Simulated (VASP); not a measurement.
# A VASP study of Co2Si (LDA): structure first, properties next, part 2 of 8

Wanted: the relaxed cell of Co2Si and its properties. The start is a cell from a database of measured crystal structures.

VASP 6.6.1; LDA, spin-polarised from a ferromagnetic start; plane waves and PAW (Co, Si).

So far: The starting structure; Full relaxation (LDA).

## Step 2: Full relaxation (LDA) (continued)

Relaxation path:

```tsv
step	energy less that of the first step (eV)	largest force (eV/Å)	pressure (GPa)	volume (Å³)
1	0.0000	0.2637	-19.90	130.69
2	0.8333	0.3278	42.66	106.74
3	-0.7362	0.2312	-0.88	120.14
4	-0.7369	0.2309	0.17	119.80
5	-0.7474	0.1291	0.18	119.75
6	-0.7499	0.1318	0.09	119.71
7	-0.7562	0.0671	-0.11	119.78
8	-0.7578	0.0703	-0.29	119.84
9	-0.7593	0.0355	0.45	119.49
10	-0.7593	0.0351	0.60	119.49
11	-0.7600	0.0274	0.05	119.65
12	-0.7600	0.0266	0.17	119.65
13	-0.7601	0.0124	-0.13	119.73
14	-0.7601	0.0138	-0.17	119.73
15	-0.7602	0.0126	-0.06	119.69
16	-0.7602	0.0126	0.03	119.68
17	-0.7602	0.0091	-0.03	119.69
```

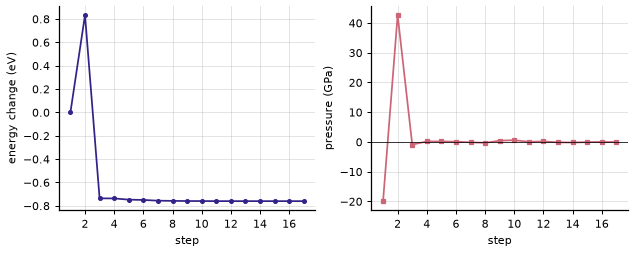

Energy and pressure along the relaxation.

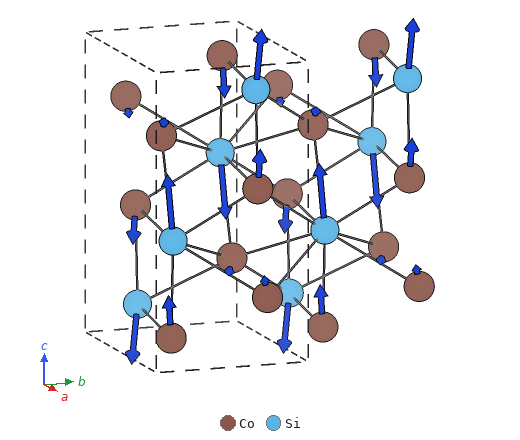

Displacements in the relaxation, exaggerated, measured against the changing cell; the longest in the cell stands for 0.04 Å. 1×2×1 cells are drawn.

```tsv
conventional cell, symmetrised	before	after	change
a (Å)	4.918	4.762	-3.2 %
b (Å)	3.738	3.636	-2.7 %
c (Å)	7.109	6.913	-2.8 %
volume (Å³/atom)	10.89	9.97	-8.4 %
```

The atoms that moved most (Å, as changes of fractional coordinates times the final cell):

```tsv
atom	dx	dy	dz	length
Si9	0.011	0.000	-0.041	0.042
Si11	-0.011	0.000	-0.041	0.042
Si12	0.011	0.000	0.041	0.042
Si10	-0.011	0.000	0.041	0.042
Co7	-0.004	0.000	0.023	0.023
Co6	-0.004	0.000	-0.023	0.023
Co5	0.004	0.000	0.023	0.023
Co8	0.004	0.000	-0.023	0.023
```

The relaxed structure:

```
Co Si
1.0
     4.76153    0.00000    0.00000
     0.00000    3.63609    0.00000
     0.00000    0.00000    6.91321
Co Si
8 4
Cartesian
  4.5771 2.7271 1.5141
  0.1844 0.9090 5.3991
  2.5652 0.9090 4.9707
  2.1964 2.7271 1.9425
  3.9372 2.7271 3.9079
  0.8244 0.9090 3.0053
  3.2051 0.9090 0.4513
  1.5564 2.7271 6.4619
  1.4299 2.7271 4.1832
  3.3316 0.9090 2.7300
  0.9509 0.9090 0.7266
  3.8107 2.7271 6.1866
```

This step gave:

| Property | Result |
| --- | --- |
| electrons | 88 |
| bands | 72 |
| irreducible k-points | 48 |
| symmetry operations | 8 |
| free energy (TOTEN) | -96.1581 eV |
| energy at zero smearing | -96.1528 eV |
| Fermi energy | 12.42 eV |
| pressure | -0.03039 GPa |
| metallic | yes |
| SCF cycles over all ionic steps | 134 |

The spin moment in the PAW sphere vanishes on all atoms.

It ends with a largest force of 0.009 eV/Å and a pressure of -0.03 GPa. The volume lies -8.4 % from that of the database's start, which holds the thermal and zero-point expansion of its experiment. LDA is known to overbind.

## Step 3: Second relaxation

A relaxation keeps the plane waves of the cell it began with, so it is repeated from the new cell, on a basis made for it.

Input file INCAR:

```
SYSTEM = Co2Si
PREC = Accurate
ENCUT = 400
EDIFF = 1E-06
NELM = 100
ISMEAR = 1
SIGMA = 0.2
LREAL = .FALSE.
ALGO = Normal
GGA = CA
NBANDS = 72
ISPIN = 2
MAGMOM = 2 2 2 2 2 2 2 2 0 0 0 0
LASPH = .TRUE.
LMAXMIX = 4
LORBIT = 11
LWAVE = .FALSE.
LCHARG = .FALSE.
KPAR = 8
IBRION = 2
NSW = 60
ISIF = 3
EDIFFG = -0.01
```

Input file POSCAR:

```
Co2Si
1.0
    4.7615346644      0.0000000000      0.0000000000
    0.0000000000      3.6360933621      0.0000000000
    0.0000000000      0.0000000000      6.9132099725
Co Si
8 4
Direct
    0.9612700472      0.7500000000      0.2190204633
    0.0387299528      0.2500000000      0.7809795367
    0.5387299528      0.2500000000      0.7190204633
    0.4612700472      0.7500000000      0.2809795367
    0.8268723252      0.7500000000      0.5652783077
    0.1731276748      0.2500000000      0.4347216923
    0.6731276748      0.2500000000      0.0652783077
    0.3268723252      0.7500000000      0.9347216923
    0.3003017162      0.7500000000      0.6050975471
    0.6996982838      0.2500000000      0.3949024529
    0.1996982838      0.2500000000      0.1050975471
    0.8003017162      0.7500000000      0.8949024529
```

Input file KPOINTS:

```
Automatic mesh
0
Gamma
6 7 4
0 0 0
```

PAW data sets: Co and Si (LDA family, release 64).

Run with:

```console
$ mpirun -np 8 vasp_std
```

What it wrote:

```text
[banner, memory and clock lines left out]
running    8 mpi-ranks, on    1 nodes
 distrk:  each k-point on    1 cores,    8 groups
 distr:  one band on    1 cores,    1 groups

 POSCAR found type information on POSCAR CoSi
 POSCAR found :  2 types and      12 ions
 [... a notice as in an earlier step ...]

 LDA part: xc-table for (Slater(with rela. corr.)+CA(PZ))
 , standard interpolation
 POSCAR, INCAR and KPOINTS ok, starting setup
 FFT: planning ... GRIDC
 FFT: planning ... GRID_SOFT
 FFT: planning ... GRID
 WAVECAR not read
 entering main loop
       N       E                     dE             d eps       ncg     rms          rms(c)
DAV:   1     0.627988236101E+03    0.62799E+03   -0.29132E+04 13824   0.128E+03
DAV:   2    -0.348738133099E+02   -0.66286E+03   -0.61202E+03 13824   0.317E+02
DAV:   3    -0.103584529868E+03   -0.68711E+02   -0.60056E+02 14760   0.122E+02
DAV:   4    -0.106242633290E+03   -0.26581E+01   -0.26300E+01 16144   0.261E+01
DAV:   5    -0.106325091289E+03   -0.82458E-01   -0.82424E-01 18248   0.374E+00    0.414E+01
DAV:   6    -0.107101941726E+03   -0.77685E+00   -0.91467E+01 16704   0.107E+02    0.302E+01
DAV:   7    -0.991119826290E+02    0.79900E+01   -0.47912E+01 16200   0.969E+01    0.252E+01
DAV:   8    -0.987799088914E+02    0.33207E+00   -0.20186E+01 17048   0.780E+01    0.201E+01
DAV:   9    -0.962113708646E+02    0.25685E+01   -0.43806E+00 17624   0.346E+01    0.486E+00
DAV:  10    -0.961515099168E+02    0.59861E-01   -0.81777E-01 16744   0.659E+00    0.244E+00
DAV:  11    -0.961321542423E+02    0.19356E-01   -0.95595E-02 17616   0.275E+00    0.113E+00
DAV:  12    -0.961307111365E+02    0.14431E-02   -0.13604E-02 16344   0.824E-01    0.372E-01
DAV:  13    -0.961309488335E+02   -0.23770E-03   -0.15383E-03 18592   0.249E-01    0.282E-01
DAV:  14    -0.961311588655E+02   -0.21003E-03   -0.32903E-04 20600   0.140E-01    0.174E-01
DAV:  15    -0.961314706452E+02   -0.31178E-03   -0.48916E-04 19168   0.197E-01    0.137E-01
DAV:  16    -0.961316156869E+02   -0.14504E-03   -0.19697E-04 18648   0.102E-01    0.934E-02
DAV:  17    -0.961317364965E+02   -0.12081E-03   -0.96759E-05 21528   0.822E-02    0.804E-02
DAV:  18    -0.961318544886E+02   -0.11799E-03   -0.15737E-04 18208   0.122E-01    0.603E-02
DAV:  19    -0.961319818186E+02   -0.12733E-03   -0.40526E-04 17560   0.194E-01    0.379E-02
DAV:  20    -0.961320503823E+02   -0.68564E-04   -0.32186E-04 19584   0.143E-01    0.273E-02
DAV:  21    -0.961320935751E+02   -0.43193E-04   -0.24558E-04 17072   0.146E-01    0.175E-02
DAV:  22    -0.961321181365E+02   -0.24561E-04   -0.25516E-04 19096   0.136E-01    0.131E-02
DAV:  23    -0.961321302411E+02   -0.12105E-04   -0.10876E-04 20272   0.727E-02    0.107E-02
DAV:  24    -0.961321338450E+02   -0.36039E-05   -0.24425E-05 16520   0.435E-02    0.567E-03
DAV:  25    -0.961321354234E+02   -0.15784E-05   -0.13450E-05 17432   0.234E-02    0.322E-03
DAV:  26    -0.961321356693E+02   -0.24587E-06   -0.63653E-06 11104   0.248E-02
   1 F= -.96132136E+02 E0= -.96126784E+02  d E =-.961321E+02  mag=    -0.0001
 curvature:   0.00 expect dE= 0.000E+00 dE for cont linesearch  0.000E+00
 trial: gam= 0.00000 g(F)=  0.303E-04 g(S)=  0.298E-03 ort = 0.000E+00 (trialstep = 0.100E+01)
 search vector abs. value=  0.328E-03
 bond charge predicted
       N       E                     dE             d eps       ncg     rms          rms(c)
DAV:   1    -0.961358235086E+02   -0.36881E-02   -0.45853E-02 15368   0.183E+00    0.538E-01
DAV:   2    -0.961358465781E+02   -0.23069E-04   -0.29413E-02 15824   0.187E+00    0.425E-01
DAV:   3    -0.961329674077E+02    0.28792E-02   -0.10171E-02 15992   0.137E+00    0.373E-01
DAV:   4    -0.961322045029E+02    0.76290E-03   -0.29088E-03 16704   0.834E-01    0.100E-01
DAV:   5    -0.961320747228E+02    0.12978E-03   -0.27878E-04 16936   0.109E-01    0.327E-02
DAV:   6    -0.961320628526E+02    0.11870E-04   -0.18932E-05 19312   0.345E-02    0.172E-02
DAV:   7    -0.961320620447E+02    0.80789E-06   -0.30690E-06 13024   0.880E-03
   2 F= -.96132062E+02 E0= -.96126679E+02  d E =0.736246E-04  mag=    -0.0002
 trial-energy change:    0.000074  1 .order   -0.000082   -0.000328    0.000163
 step:   0.6676(harm=  0.6676)  dis= 0.00027  next Energy=   -96.132245 (dE=-0.110E-03)
 reached required accuracy - stopping structural energy minimisation
```

Run time: 1.9 min. Hardware: 8 MPI ranks of AMD EPYC 9R45, shared host; peak memory 3.7 GiB; 15 min of CPU time.

OUTCAR, selected parts (step 3):

```text
  LATTYP: Found a simple orthorhombic cell.
 ALAT       =     3.6360933621
 B/A-ratio  =     1.3095193633
 C/A-ratio  =     1.9012740554

 Found     48 irreducible k-points:

   ENCUT  =  400.0 eV  29.40 Ry    5.42 a.u.   7.76  5.93 11.27*2*pi/ulx,y,z

   NELECT =      88.0000    total number of electrons

 E-fermi :  12.4495

 spin component 1
 k-point     1 :       0.0000    0.0000    0.0000
  band No.  band energies     occupation
    ...
     40      12.0437      1.00728
     41      12.0821      1.01306
     42      12.1000      1.01653
     43      12.2588      1.01957
     44      12.3959      0.71793
     45      12.5033      0.28097
     46      12.5255      0.20277
     47      12.9578     -0.00096
     48      13.4964     -0.00000
     49      14.2568     -0.00000
    ...

 k-point     2 :       0.1667    0.0000    0.0000
  band No.  band energies     occupation
    ...
     40      11.9117      1.00048
     41      11.9886      1.00265
     42      12.2111      1.03528
     43      12.2445      1.02751
     44      12.3310      0.91650
     45      12.5202      0.22045
     46      12.7461     -0.02839
     47      12.9363     -0.00155
     48      13.8897     -0.00000
     49      14.8497     -0.00000
    ...

 k-point     3 :       0.3333    0.0000    0.0000
  band No.  band energies     occupation
    ...
     40      11.9743      1.00198
     41      12.0221      1.00501
     42      12.0883      1.01421
     43      12.2907      0.98852
     44      12.4411      0.53553
     45      12.4622      0.44640
     46      12.5159      0.23529
     47      13.7532     -0.00000
     48      14.9630     -0.00000
     49      15.6374     -0.00000
    ...

 k-point     4 :       0.5000    0.0000    0.0000
  band No.  band energies     occupation
    ...
     40      11.9897      1.00271
     41      12.2095      1.03536
     42      12.2095      1.03536
     43      12.2197      1.03448
     44      12.2197      1.03448
     45      12.5088      0.26088
     46      12.5088      0.26088
     47      14.8256     -0.00000
     48      14.8256     -0.00000
     49      15.5443     -0.00000
    ...

  Total        0.0838990      0.1071580      0.0953280      0.0000000      0.0000000      0.0000000
  in kB        1.1251910      1.4371243      1.2784691      0.0000000      0.0000000      0.0000000
  external PRESSURE =       1.2802615 kB  Pullay stress =       0.0000000 kB

  energy-cutoff  :      400.00
  volume of cell :      119.47
      direct lattice vectors                 reciprocal lattice vectors
     4.758597839  0.000000000  0.000000000     0.210145937  0.000000000  0.000000000
     0.000000000  3.634013951  0.000000000    -0.000000000  0.275177810  0.000000000
     0.000000000  0.000000000  6.908365460     0.000000000  0.000000000  0.144752041

 POSITION                                       TOTAL-FORCE (eV/Angst)
 -----------------------------------------------------------------------------------
      4.57435      2.72551      1.51342        -0.001772     -0.000000      0.003671
      0.18425      0.90850      5.39494         0.001772      0.000000     -0.003671
      2.56354      0.90850      4.96761         0.001772      0.000000      0.003671
      2.19505      2.72551      1.94076        -0.001772     -0.000000     -0.003671
      3.93516      2.72551      3.90504         0.002125      0.000000     -0.000540
      0.82344      0.90850      3.00333        -0.002125     -0.000000      0.000540
      3.20274      0.90850      0.45085        -0.002125     -0.000000     -0.000540
      1.55586      2.72551      6.45751         0.002125      0.000000      0.000540
      1.42925      2.72551      4.18030         0.008712      0.000000     -0.001386
      3.32935      0.90850      2.72806        -0.008712     -0.000000      0.001386
      0.95005      0.90850      0.72612        -0.008712     -0.000000     -0.001386
      3.80855      2.72551      6.18225         0.008712      0.000000      0.001386
 -----------------------------------------------------------------------------------
    total drift:                                0.000000      0.000000      0.000000

  FREE ENERGIE OF THE ION-ELECTRON SYSTEM (eV)
  ---------------------------------------------------
  free  energy   TOTEN  =       -96.1320620447 eV

  energy  without entropy=      -96.1159137906  energy(sigma->0) =      -96.12667929

 total charge
# of ion       s       p       d       tot
------------------------------------------
    1        0.471   0.626   7.521   8.619
    2        0.471   0.626   7.521   8.619
    3        0.471   0.626   7.521   8.619
    4        0.471   0.626   7.521   8.619
    5        0.489   0.652   7.575   8.715
    6        0.489   0.652   7.575   8.715
    7        0.489   0.652   7.575   8.715
    8        0.489   0.652   7.575   8.715
    9        0.740   0.952   0.000   1.692
   10        0.740   0.952   0.000   1.692
   11        0.740   0.952   0.000   1.692
   12        0.740   0.952   0.000   1.692
--------------------------------------------------
tot          6.801   8.920  60.384  76.105

 magnetization (x)
# of ion       s       p       d       tot
------------------------------------------
    1        0.000   0.000  -0.000  -0.000
    2        0.000   0.000  -0.000  -0.000
    3        0.000   0.000  -0.000  -0.000
    4        0.000   0.000  -0.000  -0.000
    5        0.000   0.000  -0.000  -0.000
    6        0.000   0.000  -0.000  -0.000
    7        0.000   0.000  -0.000  -0.000
    8        0.000   0.000  -0.000  -0.000
    9        0.000   0.000   0.000   0.000
   10        0.000   0.000   0.000   0.000
   11        0.000   0.000   0.000   0.000
   12        0.000   0.000   0.000   0.000
--------------------------------------------------
tot          0.000   0.000  -0.000  -0.000

[... 6 parts as in an earlier step ...]

[... 10 further parts left out ...]
```

CONTCAR:

```
Co2Si
   1.00000000000000
     4.7585978393569084    0.0000000000000000    0.0000000000000000
     0.0000000000000000    3.6340139509823466    0.0000000000000000
     0.0000000000000000    0.0000000000000000    6.9083654600466993
  Co              Si
     8     4
Direct
     0.9612816497314584    0.7500000000000000    0.2190710225459072
     0.0387183502685416    0.2500000000000000    0.7809289774540927
     0.5387183502685416    0.2500000000000000    0.7190710225459073
     0.4612816497314584    0.7500000000000000    0.2809289774540927
     0.8269580258957816    0.7500000000000000    0.5652619718885683
     0.1730419741042184    0.2500000000000000    0.4347380281114317
     0.6730419741042184    0.2500000000000000    0.0652619718885683
     0.3269580258957816    0.7500000000000000    0.9347380281114317
     0.3003515369682602    0.7500000000000000    0.6051071754571468
     0.6996484630317398    0.2500000000000000    0.3948928245428532
     0.1996484630317398    0.2500000000000000    0.1051071754571468
     0.8003515369682602    0.7500000000000000    0.8948928245428532
```

Little changed from the start: no atom moved by 0.005 Å and no cell edge by 0.1 %.

This step gave:

```yaml
free_energy_toten: -96.1321 eV
energy_at_zero_smearing: -96.1267 eV
fermi_energy: 12.45 eV
pressure: 0.1280 GPa
scf_cycles_over_all_ionic_steps: 33
```

It ends with a largest force of 0.009 eV/Å and a pressure of 0.13 GPa.

(Continued in part 3 of 8.)

[Lines on the potential files, build, host, timing and source positions are cut from VASP's logs without a mark.]

[Logs are printed without paths, hosts, clocks, repeated set-up lines and the standing remarks that a program may print on its own settings, such as how far it seeks lower states.]

[Hosts, paths, dates, database ids (printed as entryN), source tags and the programs' standing remarks are cut or masked in the printed files.]

[A measured line is paired with the nearest computed mode of its activity, which favours agreement.]

[In band tables of VASP the shares of atoms and orbitals are scaled to a sum of 1 inside the atoms' spheres.]
